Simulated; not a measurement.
**Single-point calculation of SnO₂**

- system: SnO₂ (P4₂/mnm, 12 atoms in the cell)
- method: DFT PBE, scalar-relativistic, plane waves, PAW, no spin polarisation

The structure derives from a Materials Project entry. It belongs to a series of runs on one base structure; here: band edges sought over the zone.

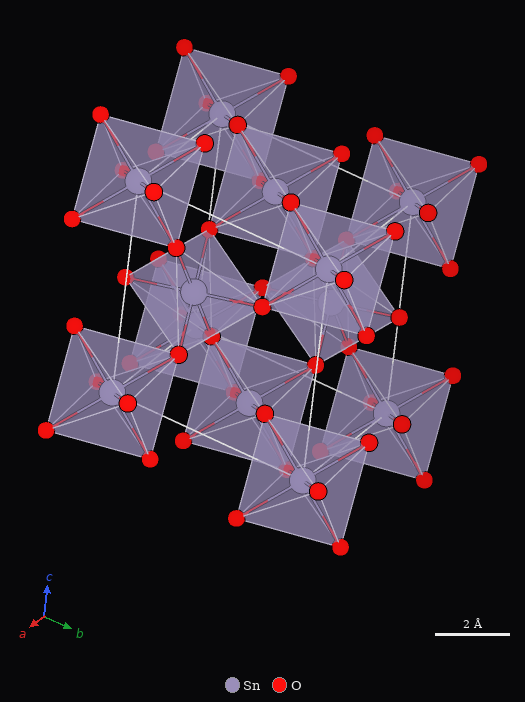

Fig. 1: The structure as given in the input (polyhedral view of the cell of the calculation, seen slightly off an axis; polyhedra are completed across the faces of the cell).

Key numbers

- outcome: converged
- space group (tolerance 0.01 Å): P4₂/mnm (136)
- electrons treated: 104
- free energy: −28635.9388 eV
- Fermi energy: 9.084 eV
- gap on the k-point mesh: 0.68 eV
- gap on the band path: 0.68 eV
- pressure: 0.02 GPa
- largest force (length of the vector): under 0.001 eV/Å
- hardware: 2 threads of Intel Xeon @ 2.70GHz, 189 GiB of memory available, shared host
- wall time: 20 s (CPU time 37 s)
- peak memory: 0.58 GiB

Input
```yaml
crystal:
  lattice:
    - [0.0, 4.8271903401, -3.2381522501]
    - [0.0, -4.8271903401, -3.2381522501]
    - [-4.8271903401, 0.0, 3.2381522501]
  atoms:
    - { symbol: Sn, position: [0.25, 0.75, 0.5] }
    - { symbol: Sn, position: [0.75, 0.25, 0.5] }
    - { symbol: Sn, position: [0.5, 0.5, 0.0] }
    - { symbol: Sn, position: [0.0, 0.0, 0.0] }
    - { symbol: O, position: [0.5565765233, 0.75, 0.8065765233] }
    - { symbol: O, position: [0.0565765233, 0.25, 0.8065765233] }
    - { symbol: O, position: [0.9434234767, 0.75, 0.1934234767] }
    - { symbol: O, position: [0.4434234767, 0.25, 0.1934234767] }
    - { symbol: O, position: [0.5, 0.1934234767, 0.6934234767] }
    - { symbol: O, position: [0.0, 0.6934234767, 0.6934234767] }
    - { symbol: O, position: [0.5, 0.8065765233, 0.3065765233] }
    - { symbol: O, position: [0.0, 0.3065765233, 0.3065765233] }
basis:
  ecutwfc: 420
kpoints:
  mp_grid: { grid: [6, 6, 6] }
  band_path: { path: [VBM, CBM], npoints: 2 }
hamiltonian:
  xc: pbe
scf:
  occupations: { method: gaussian, width: 0.02 }
output:
  forces: true
  stress: true
  eigenvalues: true
checkpoint:
  read: start.run
  write: ck
  compress: false
  write_wavefunctions: false
  write_every: 100000
```

Run as:
```bash
dft run input.yaml --threads 2 --pin off --max-ram 5120MiB --backend cpu --events-out ev --progress --plain --runs-dir out
```

Output
```
Engine: dft, x86_64-unknown-linux-gnu
Pseudopotentials: kind: paw
Pseudopotential: Sn, paw, valence charge 14, recommended cutoff 420 eV (normal), Sn.paw
Pseudopotential: O, paw, valence charge 6, recommended cutoff 420 eV (normal), O.paw
Functional definition: PBE
  parameter kappa = 0.804
  parameter beta = 0.06672455060314922
  exchange = pbe_x(kappa = kappa, mu = beta*pi^2/3)
  correlation = pbe_c(beta = beta)
Crystal: 12 atoms, lattice volume = 150.909 Å³
Basis set: ecut = 420 eV, 2975 PW (Γ), exchange–correlation on 80×80×80 points (8 copies of the dense FFT grid, shifted against one another)
Bands: 64, of which v1, the nominal top of the filled ones, is band 52 counted from 1 (51 counted from 0)
Symmetry: 32 space group operations
Space group: P42/mnm (ITA 136), of the structure as read, at distance tolerance 5.3e-5 Å
k-points: 30 of 216
Non-local potential: Sn, projectors of the file, l = 0: 2, l = 1: 2, l = 2: 2, l = 3: 2
Non-local potential: O, projectors of the file, l = 0: 2, l = 1: 2, l = 2: 1
PAW form: soft (Blöchl's): semilocal exchange-correlation on the pseudo side does not see the compensation charge
PAW one-centre angular grid: Sn, 590 points (default); XC on 64 Gauss nodes
PAW one-centre angular grid: O, 110 points (default); XC on 64 Gauss nodes
Initial density: read from a saved state, or passed on in memory by an earlier SCF of this step, an earlier step, the calling program or the single point that the run made first
Initial wavefunctions: pseudopotential atomic-orbital guess
Functional: x = pbe(κ = 0.804, μ = 0.2195149727645171), c = pbe(β = 0.06672455060314922)
iter 1 solved again at ethr=7.33e-8 eV; its pass at ethr=3.10e-3 eV (dr2=7.62e-5 eV) is discarded
SCF iter   1: F=—  HF=-28635.938844 eV  |F-HF|=—  |Δ(HF+E_count)|=         —  Δρ=1.60e-6  dr2=3.28e-9  ethr=7.33e-8  ⟨swp⟩=3.9  Hψ=13500  notcnv=0
eigensolver tolerance schedule: the retry pair's looser diagonalisation over-reported the residual by 23278.83 of it (diagonalisation noise at 1.23 of the residual, at the tolerance the schedule requests for it); recorded, not acted on — ethr = c·dr2/N_el stays at c = 1.0e-1
preconditioner: auto → Resta (q_TF=auto, 2.564 Å⁻¹)  ε∞=3.6  [insulator: Δε(μ)=0.681 eV  Ē_g=19.253 eV  σ=0.020 eV  W_gap=1.00  n_scr=42 (ndim 8)  ℏωp=30.8 eV  f_vac=0.037  D(μ)=0.00/eV (n_scr^D=0)  ε∞_Penn≈3.6]
SCF iter   2: F=-28635.938844 eV  HF=-28635.938844 eV  |F-HF|=1.84e-9  |Δ(HF+E_count)|=   5.87e-8  Δρ=1.43e-6  dr2=2.25e-9  ethr=3.15e-12  ⟨swp⟩=8.4  Hψ=8612  notcnv=0
SCF 1 converged in 2 iterations: F = -28635.938844 eV  dr2 = 2.25e-9
  greatest PAW one-centre occupation: 0.996 electrons in one spin orbital (limit 2), on the Sn atom at site 1 (counted from 0), in its partial waves of l = 2
NSCF: frozen V_eff on 30 k-points
NSCF: frozen V_eff on 30 k-points
NSCF: frozen V_eff on 5 k-points
NSCF: frozen V_eff on 3 k-points
NSCF: frozen V_eff on 3 k-points
NSCF: frozen V_eff on 3 k-points
NSCF: frozen V_eff on 3 k-points
NSCF: frozen V_eff on 3 k-points
NSCF: frozen V_eff on 3 k-points
SCF converged after 2 iterations
Free energy (F): -28635.938844 eV
Harris-Foulkes:  -28635.938844 eV  (|F-HF|=1.84e-9)
Internal energy: -28635.938844 eV  (E = F + TS)
E sigma→0 (E₀):  -28635.938844 eV
Fermi energy:    9.083981 eV
--- Per-component energies (eV) ---
  E_band       = -309.292513
  E_kinetic    = 2156.005981
  E_local      = -5926.644048  (includes V_loc(G=0)·N_el)
  E_nonlocal   = 267.676477
  E_hartree    = 3047.738654
  E_xc         = -2106.485725
  E_vxc        = -1123.316968  (∫ρ·V_xc dr)
  E_paw        = -17856.710213  (= ΣΔE_a)
  E_vpaw       = -1778.509727  (= ΣTr[D̂ρ^β])
  E_aug_tail   = 0.019726  (compensation charges beyond the density's cutoff)
  E_ewald      = -8217.539697
  E_smearing   = -0.000000  (= −TS)
  E_closure    = -0.000000  (closes the sum)
  Σ components = -28635.938844   (vs F -28635.938844, Δ=0.00e0)
--- Forces (eV/Å), atoms counted from 1 ---
  atom   1  Sn    -0.00000000     0.00000000     0.00000000
  atom   2  Sn    -0.00000000     0.00000000     0.00000000
  atom   3  Sn    -0.00000000    -0.00000000     0.00000000
  atom   4  Sn    -0.00000000    -0.00000000     0.00000000
  atom   5  O      0.00004588    -0.00004588     0.00000000
  atom   6  O      0.00004588    -0.00004588    -0.00000000
  atom   7  O     -0.00004588     0.00004588    -0.00000000
  atom   8  O     -0.00004588     0.00004588    -0.00000000
  atom   9  O     -0.00004588    -0.00004588     0.00000000
  atom  10  O     -0.00004588    -0.00004588     0.00000000
  atom  11  O      0.00004588     0.00004588    -0.00000000
  atom  12  O      0.00004588     0.00004588     0.00000000
  max |Σ_I F_I| component: 4.34e-18 eV/Å
--- Stress (GPa, compression-positive) ---
        0.024944       0.000000       0.000000
        0.000000       0.024944      -0.000000
       -0.000000       0.000000       0.019977
  P = ⅓ Tr σ = 0.0233 GPa (0.233 kbar)
--- Band table (eV; the first three rows and the last of 30) ---
  k-point 0: bands = ["-12.2960", "-12.0893", "-12.0893", "-11.6668", "-11.6668", "-11.6380", "-11.4378", "-11.4119", "-11.4119", "-11.3392", "-11.3128", "-11.3055", "-11.3055", "-11.2578", "-11.2578", "-11.2439", "-11.2150", "-11.2150", "-11.2118", "-11.2118", "-9.9082", "-8.1971", "-8.1971", "-8.1954", "-8.1954", "-6.9832", "-6.9832", "-6.6797", "0.7851", "1.0088", "1.0088", "3.9736", "3.9736", "4.8512", "4.8512", "4.9730", "5.8420", "6.2376", "6.2376", "6.3183", "6.3183", "6.7641", "6.7762", "7.4937", "7.4937", "7.8289", "7.8289", "7.9655", "7.9655", "8.0072", "8.0072", "8.7432", "9.4247", "13.1081", "13.1081", "14.4485", "14.8228", "14.8228", "17.3701", "17.3701", "18.8857", "18.9694", "19.3214", "19.3214"]
  k-point 1: bands = ["-12.2587", "-12.1368", "-12.1368", "-11.6792", "-11.5958", "-11.5958", "-11.4369", "-11.4103", "-11.4103", "-11.3681", "-11.3076", "-11.3072", "-11.3072", "-11.2575", "-11.2575", "-11.2478", "-11.2136", "-11.2135", "-11.2129", "-11.2129", "-9.8246", "-8.3629", "-8.2994", "-8.2994", "-8.0613", "-6.9101", "-6.9101", "-6.7335", "0.9671", "1.1741", "1.1741", "4.0286", "4.0286", "4.3425", "4.9745", "5.0712", "5.2961", "5.2961", "5.9868", "6.6092", "6.9676", "7.0775", "7.0775", "7.4314", "7.5021", "7.5210", "7.7497", "7.7497", "7.8990", "7.8990", "8.0236", "8.6135", "10.1646", "13.3796", "13.3796", "14.1943", "14.9469", "15.0634", "17.2503", "17.2503", "19.1200", "19.1310", "19.2345", "19.2345"]
  k-point 2: bands = ["-12.2065", "-12.2065", "-12.1511", "-11.8101", "-11.4788", "-11.4788", "-11.4338", "-11.4080", "-11.4071", "-11.4070", "-11.3079", "-11.3079", "-11.2937", "-11.2591", "-11.2570", "-11.2570", "-11.2174", "-11.2173", "-11.2086", "-11.2086", "-9.5794", "-8.7552", "-8.4848", "-8.4848", "-7.7166", "-6.9374", "-6.7901", "-6.7901", "1.5019", "1.6125", "1.6125", "3.3472", "3.8360", "3.8360", "4.7032", "4.7032", "5.3247", "5.3486", "6.2177", "6.3758", "6.5845", "7.1214", "7.2229", "7.2229", "7.5224", "7.5480", "7.7805", "7.7805", "7.8536", "7.8536", "8.0654", "8.3297", "11.4101", "13.5975", "14.0757", "14.0757", "15.2872", "15.4357", "16.7964", "16.7964", "19.1841", "19.2900", "19.2900", "19.4903"]
  k-point 29: bands = ["-12.0793", "-12.0793", "-12.0556", "-12.0556", "-11.6532", "-11.6532", "-11.4148", "-11.4148", "-11.4138", "-11.4138", "-11.3036", "-11.3036", "-11.2725", "-11.2725", "-11.2626", "-11.2626", "-11.2202", "-11.2202", "-11.2109", "-11.2109", "-8.3452", "-8.3452", "-8.3006", "-8.3006", "-8.2994", "-8.2994", "-6.9134", "-6.9134", "1.7089", "1.7089", "3.2324", "3.2324", "4.6793", "4.6793", "5.0085", "5.0085", "5.0468", "5.0468", "5.8443", "5.8443", "6.1771", "6.1771", "6.8780", "6.8780", "7.2214", "7.2214", "7.4231", "7.4231", "7.5640", "7.5640", "7.8915", "7.8915", "13.0275", "13.0275", "14.3431", "14.3431", "15.9082", "15.9082", "18.1172", "18.1172", "19.0634", "19.0634", "19.2011", "19.2011"]
```
